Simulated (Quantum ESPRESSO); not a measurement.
# Monolayer InSe: surface electronic structure, part 3 of 6

Wanted: the bands by layer, the work function or ionisation potential, and valence spectra of monolayer InSe.

What experiments report for this system:
- Band energy, splitting at Gamma between upper valence band v and v1 (±3/2): 300 meV (micro-ARPES; exfoliated monolayer under graphene; 100 K; Graphene-covered monolayer; large uncertainty). “Indirect to direct gap crossover in two-dimensional InSe revealed by ARPES”, 2019, arxiv:1901.06943.

Quantum ESPRESSO 7.5; DFT, PBEsol, plane waves, ultrasoft GBRV pseudopotentials, scalar-relativistic (the session's first sound run).

So far, gap on the k-mesh (eV): step 2 (the crystal that the slab is cut from) 0.323.

## (4) Self-consistent run

The self-consistent run comes first.

scf.in

```
&control
  calculation = 'scf'
  prefix = 'pes'
  outdir = './tmp'
  pseudo_dir = './pp'
  tprnfor = .true.
/
&system
  ibrav = 0
  nat = 4
  ntyp = 2
  ecutwfc = 40.0
  ecutrho = 200.0
  occupations = 'smearing'
  nbnd = 27
  smearing = 'fd'
  degauss = 0.00147
/
&electrons
  conv_thr = 2.4e-08
  mixing_beta = 0.3
  electron_maxstep = 120
  mixing_mode = 'local-TF'
/
ATOMIC_SPECIES
Se 78.9710 se_pbesol_v1.uspp.F.UPF
In 114.8180 in_pbesol_v1.4.uspp.F.UPF
CELL_PARAMETERS angstrom
 3.999999720 0.000000000 0.000000000
 -1.999999860 3.464099750 0.000000000
 0.000000000 0.000000000 20.357710560
ATOMIC_POSITIONS crystal
Se 0.333333330 0.666666670 0.630373120
In 0.666666670 0.333333330 0.567715500
In 0.666666670 0.333333330 0.432348150
Se 0.333333330 0.666666670 0.369729060
K_POINTS automatic
6 6 1 0 0 0
```

The run is started by

```console
OMP_NUM_THREADS=1 mpirun -n 4 pw.x -nk 4 -in scf.in > scf.out
```

The log of the run:

```text
[banner, memory and clock lines left out]
Program PWSCF v.7.5 starts

          URL

     Message from routine setup:
     using ibrav=0 with symmetry is DISCOURAGED, use correct ibrav instead

     G-vector sticks info

     bravais-lattice index     =            0
     lattice parameter (alat)  =       7.5589  a.u.
     unit-cell volume          =    1903.6008 (a.u.)^3
     number of atoms/cell      =            4
     number of atomic types    =            2
     number of electrons       =        38.00
     number of Kohn-Sham states=           27
     kinetic-energy cutoff     =      40.0000  Ry
     charge density cutoff     =     200.0000  Ry
     scf convergence threshold =      2.4E-08
     mixing beta               =       0.3000
     number of iterations used =            8  local-TF  mixing
     Exchange-correlation= SLA  PW   PSX  PSC
                           (   1   4  10   8   0   0   0)

     celldm(1)=   7.558904  celldm(2)=   0.000000  celldm(3)=   0.000000
     celldm(4)=   0.000000  celldm(5)=   0.000000  celldm(6)=   0.000000

     crystal axes: (cart. coord. in units of alat)
               a(1) = (   1.000000   0.000000   0.000000 )
               a(2) = (  -0.500000   0.866025   0.000000 )
               a(3) = (   0.000000   0.000000   5.089428 )

     reciprocal axes: (cart. coord. in units 2 pi/alat)
               b(1) = (  1.000000  0.577351 -0.000000 )
               b(2) = (  0.000000  1.154701  0.000000 )
               b(3) = (  0.000000 -0.000000  0.196486 )

     PseudoPot. # 1 for Se read from file:
     ./pp/se_pbesol_v1.uspp.F.UPF
     Pseudo is Ultrasoft + core correction, Zval =  6.0
     Generated by new atomic code, or converted to UPF format
     Using radial grid of  877 points,  6 beta functions with:
                l(1) =   0
                l(2) =   0
                l(3) =   1
                l(4) =   1
                l(5) =   2
                l(6) =   2
     Q(r) pseudized with  8 coefficients,  rinner =    1.300   1.300   1.300
                                                       1.300   1.300

     PseudoPot. # 2 for In read from file:
     ./pp/in_pbesol_v1.4.uspp.F.UPF
     Pseudo is Ultrasoft + core correction, Zval = 13.0
     Generated by new atomic code, or converted to UPF format
     Using radial grid of  889 points,  6 beta functions with:
                l(1) =   0
                l(2) =   0
                l(3) =   1
                l(4) =   1
                l(5) =   2
                l(6) =   2
     Q(r) pseudized with  6 coefficients,  rinner =    1.400   1.400   1.400
                                                       1.400   1.400

     atomic species   valence    mass     pseudopotential
     Se                6.00    78.97100     Se( 1.00)
     In               13.00   114.81800     In( 1.00)

      6 Sym. Ops. (no inversion) found

   Cartesian axes

     site n.     atom                  positions (alat units)
         1        Se     tau(   1) = (  -0.0000000   0.5773500   3.2082386  )
         2        In     tau(   2) = (   0.5000000   0.2886750   2.8893472  )
         3        In     tau(   3) = (   0.5000000   0.2886750   2.2004048  )
         4        Se     tau(   4) = (  -0.0000000   0.5773500   1.8817094  )

     number of k points=     7  Fermi-Dirac smearing, width (Ry)=  0.0015
                       cart. coord. in units 2pi/alat
        k(    1) = (   0.0000000   0.0000000   0.0000000), wk =   0.0555556
        k(    2) = (   0.0000000   0.1924502   0.0000000), wk =   0.3333333
        k(    3) = (   0.0000000   0.3849004   0.0000000), wk =   0.3333333
        k(    4) = (   0.0000000  -0.5773505   0.0000000), wk =   0.1666667
        k(    5) = (   0.1666667   0.2886753   0.0000000), wk =   0.3333333
        k(    6) = (   0.1666667   0.4811254   0.0000000), wk =   0.6666667
        k(    7) = (   0.3333333   0.5773505   0.0000000), wk =   0.1111111

     Dense  grid:    90569 G-vectors     FFT dimensions: (  36,  36, 180)

     Smooth grid:    65075 G-vectors     FFT dimensions: (  32,  32, 160)

     Initial potential from superposition of free atoms

     starting charge      34.9999, renormalised to      38.0000

     negative rho (up, down):  3.354E-04 0.000E+00
     Starting wfcs are   26 randomized atomic wfcs +    1 random wfcs

     per-process dynamical memory:    70.1 Mb

     Self-consistent Calculation

     iteration #  1     ecut=    40.00 Ry     beta= 0.30
     Davidson diagonalization with overlap
     ethr =  1.00E-02,  avg # of iterations =  6.0

     negative rho (up, down):  1.392E-05 0.000E+00

     total energy              =    -353.74566843 Ry
     estimated scf accuracy    <       4.14675456 Ry

     iteration #  2     ecut=    40.00 Ry     beta= 0.30
     Davidson diagonalization with overlap
     ethr =  1.00E-02,  avg # of iterations =  1.0

     negative rho (up, down):  4.457E-06 0.000E+00

     total energy              =    -352.75663211 Ry
     estimated scf accuracy    <       2.03092111 Ry

     iteration #  3     ecut=    40.00 Ry     beta= 0.30
     Davidson diagonalization with overlap
     ethr =  5.34E-03,  avg # of iterations =  2.0

     negative rho (up, down):  5.093E-06 0.000E+00

     total energy              =    -353.10751470 Ry
     estimated scf accuracy    <       0.07307528 Ry

     iteration #  4     ecut=    40.00 Ry     beta= 0.30
     Davidson diagonalization with overlap
     ethr =  1.92E-04,  avg # of iterations =  7.9

     negative rho (up, down):  4.043E-06 0.000E+00

     total energy              =    -353.11047582 Ry
     estimated scf accuracy    <       0.02002413 Ry

     iteration #  5     ecut=    40.00 Ry     beta= 0.30
     Davidson diagonalization with overlap
     ethr =  5.27E-05,  avg # of iterations =  2.3

     negative rho (up, down):  1.504E-06 0.000E+00

     total energy              =    -353.11367494 Ry
     estimated scf accuracy    <       0.00118957 Ry

     iteration #  6     ecut=    40.00 Ry     beta= 0.30
     Davidson diagonalization with overlap
     ethr =  3.13E-06,  avg # of iterations =  7.9

     negative rho (up, down):  9.256E-07 0.000E+00

     total energy              =    -353.11361401 Ry
     estimated scf accuracy    <       0.00066340 Ry

     iteration #  7     ecut=    40.00 Ry     beta= 0.30
     Davidson diagonalization with overlap
     ethr =  1.75E-06,  avg # of iterations =  3.7

     negative rho (up, down):  1.194E-06 0.000E+00

     total energy              =    -353.11382169 Ry
     estimated scf accuracy    <       0.00039471 Ry

     iteration #  8     ecut=    40.00 Ry     beta= 0.30
     Davidson diagonalization with overlap
     ethr =  1.04E-06,  avg # of iterations =  2.0

     negative rho (up, down):  1.427E-04 0.000E+00

     total energy              =    -353.11372073 Ry
     estimated scf accuracy    <       0.00041474 Ry

     iteration #  9     ecut=    40.00 Ry     beta= 0.30
     Davidson diagonalization with overlap
     ethr =  1.04E-06,  avg # of iterations =  5.6

     negative rho (up, down):  2.497E-04 0.000E+00

     total energy              =    -353.11378035 Ry
     estimated scf accuracy    <       0.00006299 Ry

     iteration # 10     ecut=    40.00 Ry     beta= 0.30
     Davidson diagonalization with overlap
     ethr =  1.66E-07,  avg # of iterations =  4.6

     negative rho (up, down):  3.515E-04 0.000E+00

     total energy              =    -353.11380691 Ry
     estimated scf accuracy    <       0.00002208 Ry

     iteration # 11     ecut=    40.00 Ry     beta= 0.30
     Davidson diagonalization with overlap
     ethr =  5.81E-08,  avg # of iterations =  5.4

     negative rho (up, down):  2.667E-04 0.000E+00

     total energy              =    -353.11381248 Ry
     estimated scf accuracy    <       0.00000320 Ry

     iteration # 12     ecut=    40.00 Ry     beta= 0.30
     Davidson diagonalization with overlap
     ethr =  8.42E-09,  avg # of iterations =  3.9

     negative rho (up, down):  3.261E-04 0.000E+00

     total energy              =    -353.11381393 Ry
     estimated scf accuracy    <       0.00000101 Ry

     iteration # 13     ecut=    40.00 Ry     beta= 0.30
     Davidson diagonalization with overlap
     ethr =  2.67E-09,  avg # of iterations =  3.0

     negative rho (up, down):  3.337E-04 0.000E+00

     total energy              =    -353.11381413 Ry
     estimated scf accuracy    <       0.00000004 Ry

     iteration # 14     ecut=    40.00 Ry     beta= 0.30
     Davidson diagonalization with overlap
     ethr =  9.61E-11,  avg # of iterations =  3.0

     negative rho (up, down):  3.565E-04 0.000E+00

     End of self-consistent calculation

          k = 0.0000 0.0000 0.0000 (  8171 PWs)   bands (ev):

   -15.2829 -15.0717 -15.0717 -14.9743 -14.9743 -14.9687 -14.9687 -14.7766
   -14.7766 -14.7710 -13.9202 -13.7521  -6.7296  -4.3227  -1.7500  -1.7500
    -1.6668  -1.6668  -1.3369   0.3458   1.5041   3.7735   3.7735   4.2542
     4.4244   5.0751   5.0751

          k = 0.0000 0.1925 0.0000 (  8167 PWs)   bands (ev):

   -15.2856 -15.1620 -15.0878 -15.0692 -14.9771 -14.9547 -14.9526 -14.8223
   -14.7789 -14.6860 -13.6329 -13.4862  -6.6002  -4.4876  -2.9901  -2.7342
    -2.0734  -1.9520  -1.2616   1.3228   2.1756   3.1316   4.0036   4.0354
     4.5749   4.8349   5.5341

          k = 0.0000 0.3849 0.0000 (  8127 PWs)   bands (ev):

   -15.3553 -15.2359 -15.2199 -15.0697 -14.9927 -14.9159 -14.9144 -14.8409
   -14.7826 -14.6253 -13.0427 -12.9309  -6.6358  -5.5282  -4.0105  -3.0146
    -2.6122  -2.4352  -1.6218   1.1766   1.4190   3.2581   3.5389   4.0929
     5.3927   5.4737   6.2017

          k = 0.0000-0.5774 0.0000 (  8118 PWs)   bands (ev):

   -15.4055 -15.2923 -15.2187 -15.0715 -15.0003 -14.8967 -14.8934 -14.8482
   -14.7838 -14.6027 -12.7065 -12.6173  -6.9570  -6.1825  -3.8515  -2.8455
    -2.8415  -2.6465  -2.2425   1.0053   1.0960   2.9173   3.2431   4.0324
     5.8822   6.3504   6.7733

          k = 0.1667 0.2887 0.0000 (  8143 PWs)   bands (ev):

   -15.3261 -15.2172 -15.2007 -15.0740 -14.9824 -14.9323 -14.9305 -14.8323
   -14.7847 -14.6386 -13.1978 -13.0769  -6.5360  -5.1296  -3.7191  -2.9744
    -2.9232  -2.6813  -1.3941   1.8927   2.0423   3.0760   3.9867   4.0274
     4.6128   5.2844   5.6395

          k = 0.1667 0.4811 0.0000 (  8112 PWs)   bands (ev):

   -15.3931 -15.2842 -15.2194 -15.0833 -14.9858 -14.9116 -14.9089 -14.8348
   -14.7918 -14.6057 -12.7116 -12.6223  -6.7943  -5.9490  -3.9460  -3.4282
    -3.3699  -2.7045  -2.0160   1.4778   1.7331   3.0254   3.6674   4.0847
     5.3520   6.2718   6.3128

          k = 0.3333 0.5774 0.0000 (  8094 PWs)   bands (ev):

   -15.4044 -15.3019 -15.2178 -15.0959 -14.9698 -14.9249 -14.9105 -14.8155
   -14.8104 -14.5991 -12.5344 -12.4586  -6.7918  -5.9930  -4.4783  -4.1325
    -3.0614  -2.5663  -2.3911   1.2540   1.9695   2.7863   3.7853   5.2256
     6.3276   6.3528   6.7911

     the Fermi energy is    -0.0704 ev

!    total energy              =    -353.11381417 Ry
     estimated scf accuracy    <       0.00000001 Ry
     smearing contrib. (-TS)   =      -0.00000000 Ry
     internal energy E=F+TS    =    -353.11381417 Ry

     The total energy is F=E-TS. E is the sum of the following terms:
     one-electron contribution =   -1161.13846440 Ry
     hartree contribution      =     595.66801830 Ry
     xc contribution           =    -133.58882645 Ry
     ewald contribution        =     345.94545837 Ry

     convergence has been achieved in  14 iterations

     negative rho (up, down):  3.565E-04 0.000E+00

     Forces acting on atoms (cartesian axes, Ry/au):

     atom    1 type  1   force =     0.00000000    0.00000000    0.00148450
     atom    2 type  2   force =     0.00000000    0.00000000    0.00165725
     atom    3 type  2   force =     0.00000000   -0.00000000   -0.00144910
     atom    4 type  1   force =     0.00000000   -0.00000000   -0.00169264

     Total force =     0.003149     Total SCF correction =     0.000550
     SCF correction compared to forces is large: reduce conv_thr to get better values

     XML data file, charge density, pseudopotentials, collected wavefunctions

                                        0.00s GPU  (     151 calls)
```

The job ended after 21 s (4 MPI ranks of Intel Xeon Platinum 8488C (Sapphire Rapids), shared host).

Numbers from this step:

* free energy: -4804.3582 eV
* Fermi energy: -0.07036 eV

## (5) Planar potential and vacuum level

pp.x writes the bare plus Hartree potential and average.x takes its planar mean, whose flat part in the vacuum is the vacuum level.

pp.in

```
&inputpp
  prefix = 'pes'
  outdir = './tmp'
  filplot = 'v.dat'
  plot_num = 11
/
```

average.in

```
1
v.dat
1.0
400
3
3.779
```

The run is started by

```console
OMP_NUM_THREADS=1 pp.x -in pp.in > pp.out
OMP_NUM_THREADS=1 average.x < average.in > average.out
```

The log of the run:

```text
[banner, memory and clock lines left out]
Program POST-PROC v.7.5 starts

          URL

     ./tmp/pes.save/

     IMPORTANT: XC functional enforced from input :
     Exchange-correlation= PBESOL
                           (   1   4  10   8   0   0   0)
     Any further DFT definition will be discarded
     Please, verify this is what you really want

     G-vector sticks info

     negative rho (up, down):  3.565E-04 0.000E+00

     Calling punch_plot, plot_num =  11
     Writing data to file  v.dat
     Message from routine chdens:
     namelist plot not found or invalid, exiting
```

Run time: 3.6 s. Hardware: 1 MPI rank.

Numbers from this step:

```
ionisation potential, upper face                                    : 5.987 eV
upper vacuum level less the lowest empty level (Kohn–Sham affinity) : 4.379 eV
ionisation potential, lower face                                    : 5.987 eV
```

The planar mean, electrostatic potential oscillates, so the rows of the table below give means over windows of 2 Å about each position, cut where the curve ends. Its maxima inside the range that stand out by 2 % of the span (Å: eV): 8.2: -7.28, 10.2: 3.14, 12.2: -7.27. Its minima: 7.6: -10.1, 8.8: -9.31, 11.6: -9.31, 12.8: -10.1.

From the valence-band maximum. The planar mean, electrostatic potential by z; means over each step:

| z (Å) | planar mean, electrostatic potential (eV) |
| --- | --- |
| 0 | 5.99 |
| 2 | 5.99 |
| 4 | 5.98 |
| 6 | 4.63 |
| 8 | -8.12 |
| 10 | -0.465 |
| 12 | -8.28 |
| 14 | 2.59 |
| 16 | 5.98 |
| 18 | 5.99 |
| 20 | 5.99 |

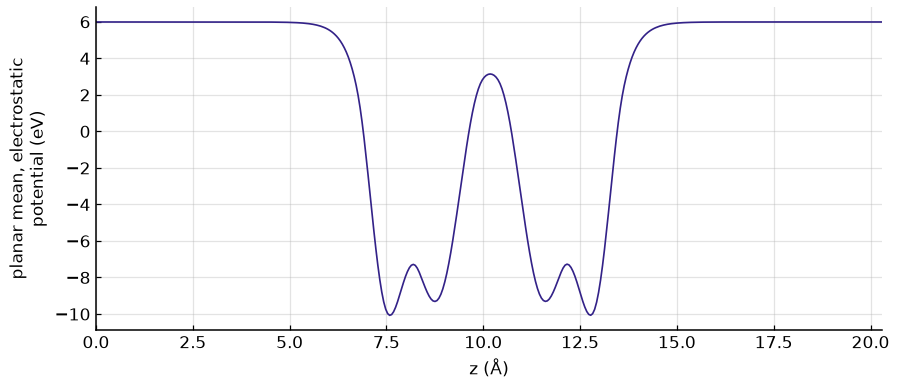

Planar mean, electrostatic potential, plotted against z.

[end of part 3 of 6]

[Logs are printed without paths, hosts, clocks, repeated set-up lines and the standing remarks that a program may print on its own settings, such as how far it seeks lower states.]

[Hosts, paths, dates, database ids (printed as entryN), source tags and the programs' standing remarks are cut or masked in the printed files.]

[Maps of the electrostatic potential energy from the unnamed code leave out the sawtooth potential of an applied field or a dipole correction, so their vacuum need not be flat; work functions include it.]
